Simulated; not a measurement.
# The substitutional impurity S_F in LiF (Fm-3m) at charge +1, part 2 of 2

One charge state (+1) of a substitutional impurity in LiF (Fm-3m), run in a cell of 54 host atoms with 1 F taken out and 1 S put in.

Plane-wave PAW DFT, PBEsol; relaxation and single points of a defect supercell at fixed charge in a uniform background.

So far: The structure; Geometry, PBEsol.

## Step 2: Geometry, PBEsol (continued)

Level of this step: plane-wave PAW DFT, PBEsol; relaxation of all atoms of a defect supercell at fixed charge in a uniform background; PAW set soft_1.

Relaxation path:

| step | energy less that of the first step (eV) | largest force component (eV/Å) |
| --- | --- | --- |
| 1 | 0.0000 | 3.4803 |
| 2 | -1.5108 | 2.1329 |
| 3 | -2.5093 | 0.4466 |
| 4 | -2.5599 | 0.0751 |
| 5 | -2.4130 | 0.2524 |
| 6 | -2.5729 | 0.0272 |
| 7 | -2.5701 | 0.0595 |
| 8 | -2.5777 | 0.0147 |
| 9 | -2.5758 | 0.0365 |
| 10 | -2.5792 | 0.0063 |

Relaxation steps 5, 7, 9 were tried and not accepted.

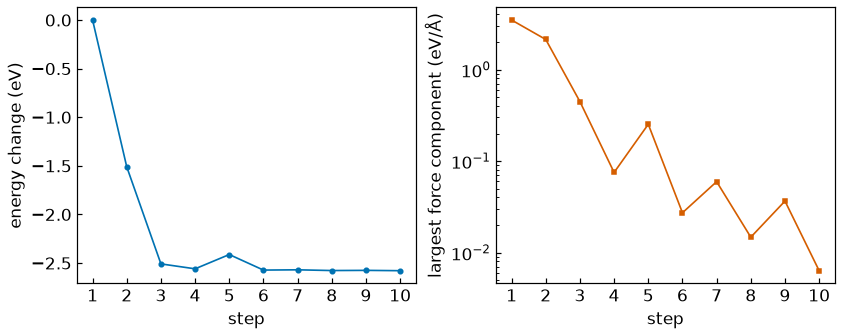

Energy and largest force along the relaxation.

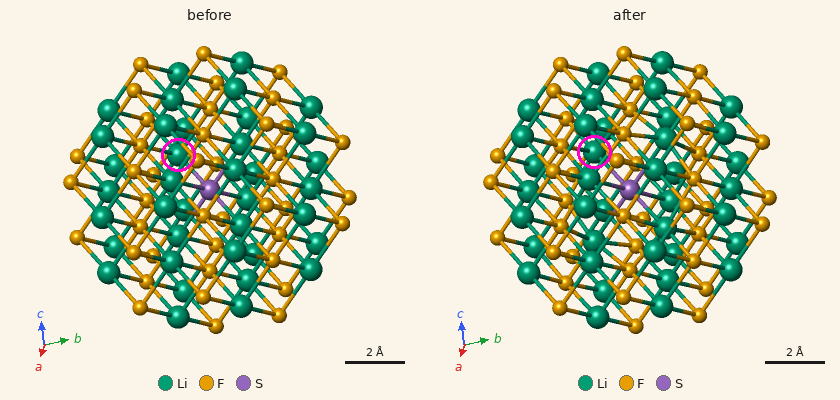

Before and after: the atoms that start within 5 Å of the centre. Li29, which moves most, is ringed if it is among them.

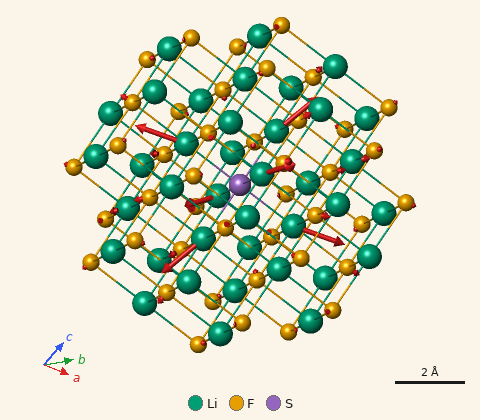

Displacements in the relaxation from the typed sites near the centre, exaggerated, the mean shift taken out; the longest in the cell stands for 0.29 Å.

The atoms that moved most (Å, from the sites as typed, ahead of the random displacement, the mean shift of all atoms taken out):

| atom | dx | dy | dz | length |
| --- | --- | --- | --- | --- |
| Li29 | -0.070 | -0.070 | -0.273 | 0.291 |
| Li51 | 0.070 | 0.069 | 0.273 | 0.291 |
| Li45 | -0.273 | -0.069 | -0.070 | 0.290 |
| Li47 | 0.068 | 0.273 | 0.070 | 0.290 |
| Li35 | 0.273 | 0.069 | 0.069 | 0.290 |
| Li33 | -0.069 | -0.273 | -0.070 | 0.290 |
| F46 | 0.017 | 0.041 | 0.041 | 0.060 |
| F22 | -0.041 | -0.017 | -0.041 | 0.060 |

The largest force component ends at 0.0063 eV/Å, within the tolerance of 0.02 eV/Å. The energy fell by 2.58 eV, counted from the randomly displaced start.

Neighbours of S28 at the end:

| atom | distance (Å) |
| --- | --- |
| Li47 | 2.278 |
| Li45 | 2.279 |
| Li29 | 2.279 |
| Li51 | 2.279 |
| Li35 | 2.279 |
| Li33 | 2.279 |
| F44 | 2.803 |
| F24 | 2.803 |
| F12 | 2.803 |
| F32 | 2.803 |
| F40 | 2.804 |
| F16 | 2.805 |

## Step 3: Single point

Defect states can disperse in a cell of this size, so the energy is taken again at a 2×2×2 shifted mesh, on the relaxed structure. This run also reports how far each state near the gap is spread.

The sampling is now a 2×2×2 shifted mesh.

The input, qp1.point/input.yaml:

```yaml
crystal:
  checkpoint: "../qp1.relax_smeared.run"
  host: checkpoint
total_charge: 1
basis:
  ecutwfc: 420
  xc_grid: 2
hamiltonian:
  xc: pbesol
  pseudopotentials: { kind: paw, paw: { folder: soft_1 }, xc_functional: pbe }
kpoints:
  mp_grid: { grid: [2, 2, 2], shift: [0.5, 0.5, 0.5] }
scf:
  occupations: { method: fermi_dirac, width: 0.01 }
  max_iter: 80
output:
  forces: true
  eigenvalues: true
  charged_corrections:
    epsilon: 2.09
    static_epsilon: 9.46
    defect_position: [0.5, 0.5, 0.5]
  eigenstates: { localisation: true }
  populations: true
  band_densities: [{ bands: [v1, v1] }, { bands: [c1, c1] }]
  write_density: true
  write_potential: true
  volumetric_format: npy
checkpoint:
  read: "../qp1.relax_smeared.run"
  write: "../qp1.point.run"
  compress: false
  write_wavefunctions: false
  write_every: 100000
```

On the command line:

```
dft run input.yaml --threads 4 --pin off --max-ram 7536MiB --backend cpu --events-out ev --progress --plain --runs-dir out
```

Numbers of over 12 decimals in the logs are rounded to 6 here.

Output:

```text
[...]
crystal.checkpoint: the structure is that of <dir>, a `relax` run, at its step 10: its result, under pbesol at a charge of 1 e; 54 atoms read, 0 with a starting moment; crystal.structure_sha256 for this input is
[...]
Crystal: 54 atoms, lattice volume = 434.138 Å³
Basis set: ecut = 420 eV, 8441 PW (Γ), exchange–correlation on 120×120×120 points (8 copies of the dense FFT grid, shifted against one another)
Bands: 188, of which v1, the nominal top of the filled ones, is band 134 counted from 1 (133 counted from 0)
Symmetry: 1 space group operations
[...]
k-points: 4 of 8 (time reversal used)
[...]
Stability of the state it starts from, as read at its close in the unpolarized treatment: not read negative (Ritz values of 1 − χ₀K, real part plus size of imaginary part, from 1.1 to 1.2, by its mixing steps under no symmetry)
[...]
iter 1 solved again at ethr=2.62e-4 eV; its pass at ethr=3.10e-3 eV (dr2=7.01e-1 eV) is discarded
[...]
SCF iter  14: F=-27259.866827 eV  HF=-27259.866827 eV  |F-HF|=6.41e-9  |Δ(HF+E_count)|=   5.25e-9  Δρ=1.86e-6  dr2=1.10e-8  ethr=3.73e-11  ⟨swp⟩=17.2  Hψ=5238  notcnv=0
SCF 1 converged in 14 iterations: F = -27259.866827 eV  dr2 = 1.10e-8
[...]
SCF converged after 14 iterations
Free energy (F): -27259.866827 eV
[...]
Internal energy: -27259.851815 eV  (E = F + TS)
E sigma→0 (E₀):  -27259.859321 eV
Entropy (-TS):   -0.015012 eV (-0.278 meV/atom)
Fermi energy:    2.979535 eV
[...]
--- Forces (eV/Å), atoms counted from 1 ---
  atom   1  Li    -0.00052616     0.00017342    -0.00032459
  atom   2  F      0.00113730    -0.00005438     0.00161651
  [... 9 atoms left out ...]
  atom  12  F     -0.00127023     0.00014340     0.00113315
  [... 3 atoms left out ...]
  atom  16  F     -0.00095189     0.00238647    -0.00124076
  [... 7 atoms left out ...]
  atom  24  F      0.00033841    -0.00183200     0.00154140
  [... 3 atoms left out ...]
  atom  28  S      0.00047670    -0.00070888     0.00022337
  atom  29  Li     0.02178778     0.02151049    -0.00432289
  [... 3 atoms left out ...]
  atom  33  Li     0.02108297    -0.00464898     0.02141613
  [... 1 atom left out ...]
  atom  35  Li     0.00484549    -0.02082933    -0.02078314
  [... 9 atoms left out ...]
  atom  45  Li    -0.00399004     0.02148235     0.02117557
  [... 1 atom left out ...]
  atom  47  Li    -0.02044746     0.00478567    -0.02096043
  [... 3 atoms left out ...]
  atom  51  Li    -0.02167347    -0.02086182     0.00450951
  [... 3 atoms left out ...]
  max |Σ_I F_I| component: 8.43e-6 eV/Å
--- Charged-cell corrections in eV (Makov–Payne, q = +1.000 e, ε = 2.090 of the electrons, 9.460 with the ions) ---
[...]
E_corr1          = +1.314032  (monopole, q²α_M/2εL)
  F Makov-Payne    = n/a  (the rows are of the electrons' constant alone; dft place-levels tells what screens the charge)
[...]
--- Band table (eV) ---
[...]
[... further k-points left out ...]
--- Löwdin populations: 54 sites ---
  site symbol       q [e]
     0     Li      2.2166
     1      F      7.7146
  [... 9 atoms left out ...]
    11      F      7.6673
  [... 3 atoms left out ...]
    15      F      7.6676
  [... 7 atoms left out ...]
    23      F      7.6673
  [... 3 atoms left out ...]
    27      S      6.1529
    28     Li      2.2400
  [... 3 atoms left out ...]
    32     Li      2.2400
  [... 1 atom left out ...]
    34     Li      2.2400
  [... 9 atoms left out ...]
    44     Li      2.2400
  [... 1 atom left out ...]
    46     Li      2.2400
  [... 3 atoms left out ...]
    50     Li      2.2400
  [... 3 atoms left out ...]
  spilling = 0.005847 (of n_electrons = 268.000000)
--- Band densities, each state counted as filled ---
  window                                       electrons  max residual (eV)  cut levels
  bands: [v1, v1]                               2.000000             2.3e-7           1
  bands: [c1, c1]                               2.000000             2.3e-7           1
```

Run time: 31 s. Hardware: 4 threads of Arm Neoverse V1, shared host; peak memory 1.7 GiB.

Under PBEsol at a 2×2×2 shifted mesh the largest force component on this structure is 0.02 eV/Å.

From eigenstates.tsv, first k-point; energies on the run's zero. The participation number counts the atoms that a state is spread over, of 54; bands count from 0.

| spin | band | energy (eV) | occupation | participation | largest share on | share |
| --- | --- | --- | --- | --- | --- | --- |
| both | 127 | 1.113 | 2.00 | 16.4 | F20 | 0.11 |
| both | 128 | 1.115 | 2.00 | 16.5 | F54 | 0.12 |
| both | 129 | 1.115 | 2.00 | 16.2 | F54 | 0.13 |
| both | 130 | 1.192 | 2.00 | 20.1 | F52 | 0.07 |
| both | 131 | 1.193 | 2.00 | 20.1 | F36 | 0.07 |
| both | 132 | 2.941 | 1.96 | 2.8 | S28 | 0.58 |
| both | 133 | 3.033 | 0.01 | 2.9 | S28 | 0.57 |
| both | 134 | 3.033 | 0.01 | 2.9 | S28 | 0.57 |
| both | 135 | 10.795 | 0.00 | 52.3 | F2 | 0.02 |
| both | 136 | 11.575 | 0.00 | 44.9 | S28 | 0.06 |
| both | 137 | 11.801 | 0.00 | 35.4 | S28 | 0.08 |

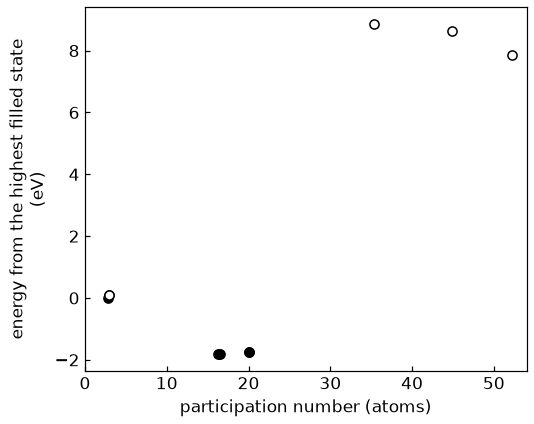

States next to the filling edge at the first k-point: energy against spread. Filled marks are occupied, open marks empty.

Löwdin populations of the atoms near the centre, and their excess over far atoms of the same element, which can also hold differences between inequivalent host sites (the log counts sites from 0):

| atom | distance from the centre (Å) | electrons | excess |
| --- | --- | --- | --- |
| S28 | 0.01 | 6.153 | - |
| Li35 | 2.27 | 2.240 | 0.023 |
| Li47 | 2.28 | 2.240 | 0.023 |
| Li51 | 2.28 | 2.240 | 0.023 |
| Li29 | 2.28 | 2.240 | 0.023 |
| Li33 | 2.28 | 2.240 | 0.023 |
| Li45 | 2.28 | 2.240 | 0.023 |
| F12 | 2.80 | 7.667 | -0.049 |

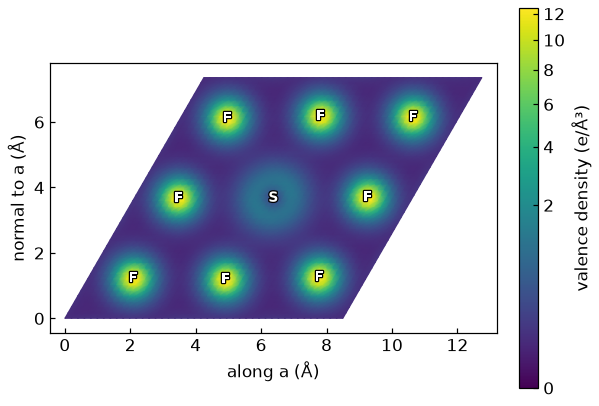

Valence density in the ac plane at fractional y = 0.500, through the centre, with atoms of F and S within 0.45 Å of it. It is the smooth field of the valence electrons, not physical close to the nuclei. The colour scale is stretched toward low values.

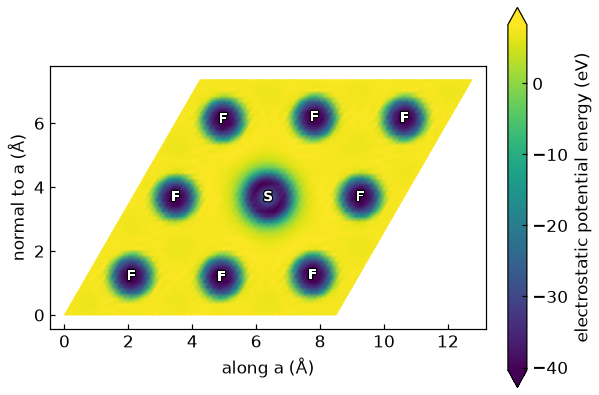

Electrostatic potential energy in the ac plane at fractional y = 0.500, through the centre, with atoms of F and S within 0.45 Å of it. With pseudopotentials it is smooth inside the atoms' cores, unlike the true potential.

From the caveats of place-levels on the PBEsol run of this state at a 2×2×2 shifted mesh, each cut to its opening words:

- charge +1: its alignment with the host at atomic sites is doubtful: the cell is too small to show whether the defect's potential has decayed: take a larger one

## Step 4: Results

* charge: +1
* total moment: none, the run has no spin polarisation
* energy over the lowest state of this charge, uncorrected: 0.56 eV
* energy gained in the first finished relaxation of this state as set up: 2.58 eV, from the randomly displaced start
* largest displacement from the ideal sites: 0.29 Å
* neighbours of S28: Li 2.28, Li 2.28, Li 2.28, Li 2.28, Li 2.28, Li 2.28 Å
* correction by place-levels, image charge and alignment (PBEsol): 0.58 eV
* move of S28 off its site: 0.00 Å
* states at the filling edge: filled in part

What this shows: At charge +1 the cell relaxes by 2.58 eV from its start (a figure that depends in part on that start) in its first finished relaxation; after the last one (PBEsol) atoms stand up to 0.29 Å from the ideal sites. place-levels (PBEsol) holds charge +1 at 2 μB (lowest) and 0 μB (0.55 eV over the lowest), and puts (+1/0) at 2.18 eV above the valence top, with a gap of 9.06 eV. Another run of this charge, with another spin or start, lies 0.56 eV lower under PBEsol at a 2×2×2 shifted mesh, so this is not the ground state. The energy fell by 2.579 eV from the randomly displaced start; against the sites as typed, Li29 ends farthest off, by 0.29 Å, once the mean shift is taken out. Under PBEsol at a 2×2×2 shifted mesh, some levels at the filling edge are filled in part, under a smearing of 0.01 eV. Fixed occupations did not converge here, and a width of 0.01 eV did. Keep in mind: the images are only 8.5 Å apart; PBEsol makes the gap too small and tends to spread out bound carriers.

[Logs are printed without paths, hosts, clocks, repeated set-up lines and the standing remarks that a program may print on its own settings, such as how far it seeks lower states.]

[Hosts, paths, dates, database ids (printed as entryN), source tags and the programs' standing remarks are cut or masked in the printed files.]

[A defect's name tells the site on which it was built; relaxed atoms can leave that site.]

[For some hosts the program warned that the k-mesh of the response run may be too coarse for force constants and the static dielectric constant; such warnings are not shown here.]
